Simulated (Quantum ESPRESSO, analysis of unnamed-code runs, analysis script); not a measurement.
# Where V_O puts its levels in Li2O (Fm-3m) (Quantum ESPRESSO)

At which Fermi levels does V_O in Li2O (Fm-3m) change its charge? Model: a cell of 81 host atoms with 1 O taken out.

Program: Quantum ESPRESSO 7.5. Level of theory: Quantum ESPRESSO plane-wave DFT, PBEsol, GBRV 1.5 PBEsol potentials. Results are calculated unless marked as measured.

### 1. Set-up

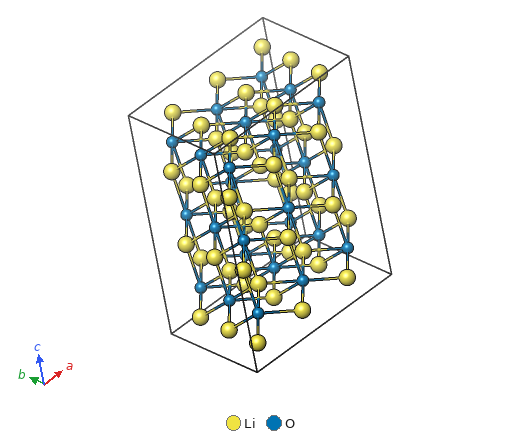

Start, viewed slightly off an axis; lithium yellow, oxygen blue.

The cell holds 80 atoms: 54 Li and 26 O. Cell: a = 9.787 Å, b = 9.787 Å, c = 9.787 Å, α = 60.0°, β = 60.0°, γ = 60.0°. It derives from Li2O (space group Fm-3m). Nearest the centre at fractional (0.667, 0.333, 0.667): Li31 at 2.00 Å, Li62 at 2.00 Å, Li58 at 2.00 Å, Li44 at 2.00 Å, Li71 at 2.00 Å, Li68 at 2.00 Å, Li34 at 2.00 Å, Li40 at 2.00 Å.

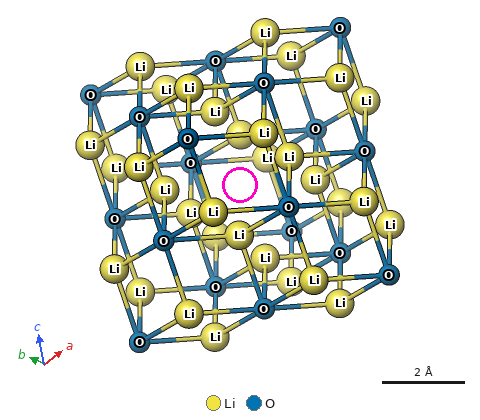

The atoms within 5 Å of the centre. A ring marks the centre wherever it is empty.

Structure file:

```xyz
80
Lattice="0.0000 6.9207 6.9207 6.9207 0.0000 6.9207 6.9207 6.9207 0.0000" Properties=species:S:1:pos:R:3 pbc="T T T"
Li    3.4603    3.4603    3.4603
Li    1.1534    1.1534    1.1534
O     0.0000    0.0000    0.0000
Li    5.7672    5.7672    3.4603
Li    3.4603    3.4603    1.1534
O     2.3069    2.3069    0.0000
Li    8.0741    8.0741    3.4603
Li    5.7672    5.7672    1.1534
O     4.6138    4.6138    0.0000
Li    5.7672    3.4603    5.7672
Li    3.4603    1.1534    3.4603
O     2.3069    0.0000    2.3069
Li    8.0741    5.7672    5.7672
Li    5.7672    3.4603    3.4603
O     4.6138    2.3069    2.3069
Li   10.3810    8.0741    5.7672
Li    8.0741    5.7672    3.4603
O     6.9207    4.6138    2.3069
Li    8.0741    3.4603    8.0741
Li    5.7672    1.1534    5.7672
O     4.6138    0.0000    4.6138
Li   10.3810    5.7672    8.0741
Li    8.0741    3.4603    5.7672
O     6.9207    2.3069    4.6138
Li   12.6879    8.0741    8.0741
Li   10.3810    5.7672    5.7672
O     9.2276    4.6138    4.6138
Li    3.4603    5.7672    5.7672
Li    1.1534    3.4603    3.4603
O     0.0000    2.3069    2.3069
Li    5.7672    8.0741    5.7672
Li    3.4603    5.7672    3.4603
O     2.3069    4.6138    2.3069
Li    8.0741   10.3810    5.7672
Li    5.7672    8.0741    3.4603
O     4.6138    6.9207    2.3069
Li    5.7672    5.7672    8.0741
Li    3.4603    3.4603    5.7672
O     2.3069    2.3069    4.6138
Li    8.0741    8.0741    8.0741
Li    5.7672    5.7672    5.7672
O     4.6138    4.6138    4.6138
Li   10.3810   10.3810    8.0741
Li    8.0741    8.0741    5.7672
O     6.9207    6.9207    4.6138
Li    8.0741    5.7672   10.3810
Li    5.7672    3.4603    8.0741
O     4.6138    2.3069    6.9207
Li   10.3810    8.0741   10.3810
Li    8.0741    5.7672    8.0741
O     6.9207    4.6138    6.9207
Li   12.6879   10.3810   10.3810
Li   10.3810    8.0741    8.0741
O     9.2276    6.9207    6.9207
Li    3.4603    8.0741    8.0741
Li    1.1534    5.7672    5.7672
O     0.0000    4.6138    4.6138
Li    5.7672   10.3810    8.0741
Li    3.4603    8.0741    5.7672
O     2.3069    6.9207    4.6138
Li    8.0741   12.6879    8.0741
Li    5.7672   10.3810    5.7672
O     4.6138    9.2276    4.6138
Li    5.7672    8.0741   10.3810
Li    3.4603    5.7672    8.0741
O     2.3069    4.6138    6.9207
Li    8.0741   10.3810   10.3810
Li    5.7672    8.0741    8.0741
O     4.6138    6.9207    6.9207
Li   10.3810   12.6879   10.3810
Li    8.0741   10.3810    8.0741
Li    8.0741    8.0741   12.6879
Li    5.7672    5.7672   10.3810
O     4.6138    4.6138    9.2276
Li   10.3810   10.3810   12.6879
Li    8.0741    8.0741   10.3810
O     6.9207    6.9207    9.2276
Li   12.6879   12.6879   12.6879
Li   10.3810   10.3810   10.3810
O     9.2276    9.2276    9.2276
```

Known beforehand: the electronic dielectric constant, 2.94, and the static one, 7.43, from a response run on this crystal (DFPT, PBEsol, ph.x of Quantum ESPRESSO) at that run's own cell.

The relaxed host is scaled by +0.7 % along all axes; the dielectric constants are those of the unstrained host.

The cell's shortest repeat is 9.8 Å.

### 2. Quantum ESPRESSO: the charge states

Each charge needs its own total energy at its own relaxed structure. These runs start from structures relaxed at a lower cutoff in the same cell. A uniform background keeps charged cells neutral.

Method: Quantum ESPRESSO plane-wave DFT, PBEsol, GBRV 1.5 PBEsol potentials. One state in full; the table below says how the others differ.

File pw.in:

```
&CONTROL
  calculation = 'relax'
  prefix = 'pwscf'
  outdir = './tmp'
  pseudo_dir = './pseudo'
  tprnfor = .true.
  disk_io = 'low'
  nstep = 70
  forc_conv_thr = 0.00097
  etot_conv_thr = 0.0001
/
&SYSTEM
  ibrav = 0
  nat = 80
  ntyp = 2
  ecutwfc = 40
  ecutrho = 324
  nbnd = 162
  occupations = 'fixed'
  tot_charge = 2
  nosym = .true.
/
&ELECTRONS
  conv_thr = 8d-08
  electron_maxstep = 100
  mixing_beta = 0.5
/
&IONS
  ion_dynamics = 'bfgs'
/
ATOMIC_SPECIES
Li     6.9400 li_pbesol_v1.4.uspp.F.UPF
O     15.9990 o_pbesol_v1.2.uspp.F.UPF
CELL_PARAMETERS angstrom
   0.0000000000    6.9206940246    6.9206940246
   6.9206940246    0.0000000000    6.9206940246
   6.9206940246    6.9206940246    0.0000000000
ATOMIC_POSITIONS crystal
Li     0.2502859820    0.2502649846    0.2504189249
Li     0.0845627235    0.0797089425    0.0849194753
[... 28 atom lines left out ...]
Li     0.5699928598    0.2369773905    0.5693938460
[... 2 atom lines left out ...]
Li     0.5696158863    0.2372999432    0.9574387888
[... 5 atom lines left out ...]
Li     0.5702972197    0.6235629361    0.5695160242
[... 3 atom lines left out ...]
Li     0.3755715523    0.4305841978    0.7645854361
O      0.3356876705    0.3336636135    0.6666593365
[... 8 atom lines left out ...]
O      0.3356130031    0.6648025222    0.6667208393
[... 2 atom lines left out ...]
O      0.6667763411    0.0026387481   -0.0021507941
Li     0.9581534141    0.2365639325    0.5696305015
[... 3 atom lines left out ...]
Li     0.7641657801    0.0431242771    0.7635259918
O      0.6665877334    0.0026737349    0.6664721647
[... 4 atom lines left out ...]
Li     0.7643386766    0.4309908865    0.3751101335
[... 2 atom lines left out ...]
Li     0.7645838430    0.4313093793    0.7637829693
[... 8 atom lines left out ...]
O      0.6671582272    0.6650208001    0.6664705705
K_POINTS crystal
1
0.25 0.25 0.25 1.0
```

File pp_potential.in:

```
&INPUTPP
  prefix = 'pwscf'
  outdir = './tmp'
  filplot = 'potential.dat'
  plot_num = 11
/
&PLOT
  nfile = 1
  filepp(1) = 'potential.dat'
  iflag = 3
  output_format = 6
  fileout = 'potential.cube'
/
```

The run is started by

```console
$ OMP_NUM_THREADS=1 mpirun -n 2 pw.x -in pw.in > pw.out
$ OMP_NUM_THREADS=1 mpirun -n 2 pp.x -in pp_potential.in > pp_potential.out
```

The program printed:

```text
[shortened: banners, details of potentials and solvers, and blank lines are left out]
     bravais-lattice index     =            0
     lattice parameter (alat)  =      18.4954  a.u.
     unit-cell volume          =    4473.7895 (a.u.)^3
     number of atoms/cell      =           80
     number of atomic types    =            2
     number of electrons       =       316.00
     number of Kohn-Sham states=          162
     kinetic-energy cutoff     =      40.0000  Ry
     charge density cutoff     =     324.0000  Ry
     scf convergence threshold =      8.0E-08
     mixing beta               =       0.5000
     number of iterations used =            8  plain     mixing
     energy convergence thresh.=      1.0E-04
     force convergence thresh. =      9.7E-04
     Exchange-correlation= SLA  PW   PSX  PSC
                           (   1   4  10   8   0   0   0)
     nstep                     =           70
     crystal axes: (cart. coord. in units of alat)
               a(1) = (   0.000000   0.707107   0.707107 )
               a(2) = (   0.707107   0.000000   0.707107 )
               a(3) = (   0.707107   0.707107   0.000000 )
     PseudoPot. # 1 for Li read from file:
     li_pbesol_v1.4.uspp.F.UPF
     Pseudo is Ultrasoft, Zval =  3.0
     PseudoPot. # 2 for O  read from file:
     o_pbesol_v1.2.uspp.F.UPF
     Pseudo is Ultrasoft + core correction, Zval =  6.0
[...]
atomic species   valence    mass     pseudopotential
     Li                3.00     6.94000     Li( 1.00)
     O                 6.00    15.99900     O ( 1.00)
     No symmetry found
     site n.     atom                  positions (alat units)
         1        Li     tau(   1) = (   0.3540370   0.3540518   0.3539430  )
[...]
number of k points=     1
                       cart. coord. in units 2pi/alat
        k(    1) = (   0.1767767   0.1767767   0.1767767), wk =   2.0000000
     Dense  grid:   440223 G-vectors     FFT dimensions: ( 108, 108, 108)
     Smooth grid:   153421 G-vectors     FFT dimensions: (  75,  75,  75)
     starting charge     293.6563, renormalised to     316.0000
     Self-consistent Calculation
     iteration #  1     ecut=    40.00 Ry     beta= 0.50
     total energy              =   -1621.54176117 Ry
     estimated scf accuracy    <       2.48893796 Ry
     iteration #  2     ecut=    40.00 Ry     beta= 0.50
[...]
total energy              =   -1621.45391359 Ry
     estimated scf accuracy    <       0.00000029 Ry
     iteration # 11     ecut=    40.00 Ry     beta= 0.50
[...]
k = 0.1768 0.1768 0.1768 ( 19137 PWs)   bands (ev):
   -39.8089 -39.7940 -39.7865 -39.7861 -39.7735 -39.7668 -39.7659 -39.7516
[...]
highest occupied, lowest unoccupied level (ev):     2.5749    5.2969
!    total energy              =   -1621.45391365 Ry
     estimated scf accuracy    <       0.00000007 Ry
[...]
convergence has been achieved in  11 iterations
     Forces acting on atoms (cartesian axes, Ry/au):
     atom    1 type  1   force =    -0.00009907    0.00019359    0.00011518
[...]
Total force =     0.004423     Total SCF correction =     0.000237
[...]
bfgs converged in   1 scf cycles and   0 bfgs steps
[...]
End of BFGS Geometry Optimization
     Final energy             =   -1621.4539136515 Ry
[...]
ATOMIC_POSITIONS (crystal)
Li               0.2502859820        0.2502649846        0.2504189249
[...]
JOB DONE.
```

Run time: 2.3 min. Hardware: 2 MPI ranks of Arm Neoverse V2, shared host; peak memory 1.7 GiB.

The runs, on 2 MPI ranks of Arm Neoverse V2, shared host:

```
charge  moment held (μB)                k-points  occupations    outcome  force calls  largest force component (eV/Å)     time
     0           no spin  one point at (¼, ¼, ¼)        fixed  converged            1                           0.017  2.5 min
    +2           no spin  one point at (¼, ¼, ¼)        fixed  converged            1                           0.021  2.3 min
    +1                 1  one point at (¼, ¼, ¼)        fixed  converged            1                           0.015  5.5 min
```

### 3. Corrections and levels

A charged cell interacts with its periodic copies and the background. The energy of a point charge, screened by the host's static dielectric constant, removes the leading part. The potential at far atoms (Gaussian weight of 0.7 Å), less the host's and less the model's, gives a shift, which enters times the charge.

The host is the defect-free supercell at the same k-points; band edges come from the unit cell, dense mesh. Chemical potentials: Li (bcc) and O (O2 molecule), in the same program.

Quantum ESPRESSO, by state, in eV:

```
charge  moment (μB)  energy over the host, electrons at the valence top  point-charge term  shift at far sites  its spread  correction
     0            0                                             442.989              0.000              -0.144       0.029       0.000
    +1            1                                             440.284              0.321              -0.169       0.053       0.152
    +2            0                                             438.304              1.285              -0.212       0.082       0.861
```

Potentials at atomic sites for charge +1, some of the atoms:

```
atom  distance from the model charge, at the starting site (Å)  potential less the host's (eV)  point-charge model (eV)
Li31                                                     2.179                          -0.157                   -0.277
Li58                                                     2.189                          -0.143                   -0.273
 O57                                                     3.256                          -0.138                   -0.020
 O39                                                     3.260                          -0.137                   -0.019
Li35                                                     3.849                          -0.116                    0.050
Li29                                                     3.854                          -0.114                    0.050
Li78                                                     3.860                          -0.115                    0.051
 Li7                                                     3.861                          -0.117                    0.051
Li64                                                     3.865                          -0.114                    0.051
  O6                                                     4.624                          -0.173                    0.109
Li79                                                     5.019                          -0.038                    0.089
Li46                                                     5.026                          -0.029                    0.089
Li65                                                     5.028                          -0.036                    0.090
 O27                                                     5.648                          -0.063                    0.108
Li47                                                     5.989                          -0.117                    0.133
Li19                                                     5.994                          -0.117                    0.133
```

Levels between the charges obtained, the lowest state of each, in eV from the valence top:

```
  level  corrected  uncorrected
(+2/+1)      1.271        1.980
 (+1/0)      2.553        2.705
```

Limit set by the element alone; other compounds of these elements are not counted. Chemical potentials from the elements' reference states: Li 0.00 eV, O -5.64 eV. Formation energy by charge state (Li-rich; gap 4.85 eV):

```
charge  at valence top (eV)  at conduction bottom (eV)  correction included (eV)
    +2                -2.92                       6.78                      0.86
    +1                -1.65                       3.20                      0.15
     0                 0.90                       0.90                      0.00
```

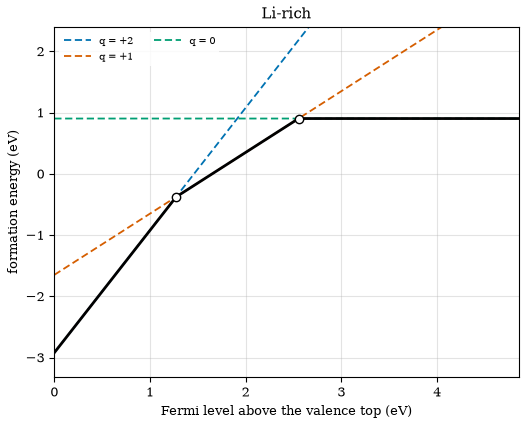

Formation energy against Fermi level; the thick line follows the lowest charge state and circles mark the transition levels.

Limit set by the element alone; other compounds of these elements are not counted. Chemical potentials from the elements' reference states: O 0.00 eV, Li -2.82 eV. Formation energies (O-rich), with the Fermi level at the valence top and at the conduction bottom (gap 4.85 eV):

```
charge  at valence top (eV)  at conduction bottom (eV)  correction included (eV)
    +2                 2.72                      12.42                      0.86
    +1                 3.99                       8.84                      0.15
     0                 6.54                       6.54                      0.00
```

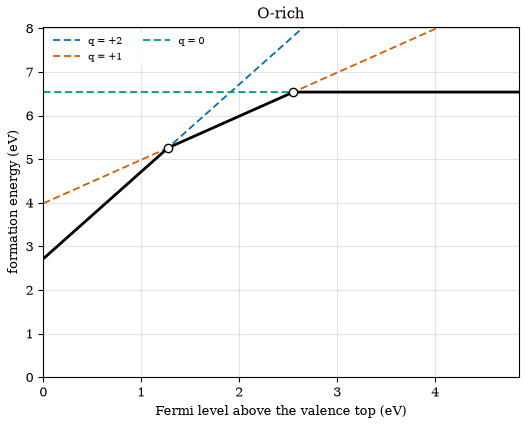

Formation energy against Fermi level; the thick line follows the lowest charge state and circles mark the transition levels.

### 4. What came out

| Quantity | Value |
| --- | --- |
| gap of the host | 4.85 eV |
| level (plus 2/plus 1) | 1.27 eV above the valence top |
| level (plus 1/0) | 2.55 eV above the valence top |
| formation energy at charge plus 2, Fermi level at the valence top, the exchanged atoms from their elements | 2.72 eV |
| formation energy at charge plus 1, Fermi level at the valence top, the exchanged atoms from their elements | 3.99 eV |
| formation energy at charge 0, Fermi level at the valence top, the exchanged atoms from their elements | 6.54 eV |

In words: With Quantum ESPRESSO, V_O has (+2/+1) at 1.27 and (+1/0) at 2.55 eV above the valence top, in a gap of 4.85 eV (charges 0 to +2 were run). The largest correction, 0.861 eV at charge +2, is 1.285 eV from the point charge and -0.423 eV from the shift. The cell is strained by 0.70 % along each axis, and the dielectric constants are those of the unstrained crystal. The potential shift scatters over the far sites; times the charge that is up to 0.16 eV, a measure of how far the corrections hold. Under Li-rich conditions the lowest formation energy of the charges run is negative for Fermi levels from 0.00 to 1.65 eV. The elemental reference is the O2 molecule, taken at 0 K, with no correction of the binding and no zero-point energy. Limits: one k-point off the zone centre stands for the whole zone; PBEsol makes the gap too small and tends to spread out bound carriers.

[Logs are printed without paths, hosts, clocks, repeated set-up lines and the standing remarks that a program may print on its own settings, such as how far it seeks lower states.]

[Hosts, paths, dates, database ids (printed as entryN), source tags and the programs' standing remarks are cut or masked in the printed files.]

[Where a table of states has a column of steps, it counts the stored structures, which are thinned; the runs took as many ionic steps or more.]

[For some hosts the program warned that the k-mesh of the response run may be too coarse for force constants and the static dielectric constant; such warnings are not shown here.]
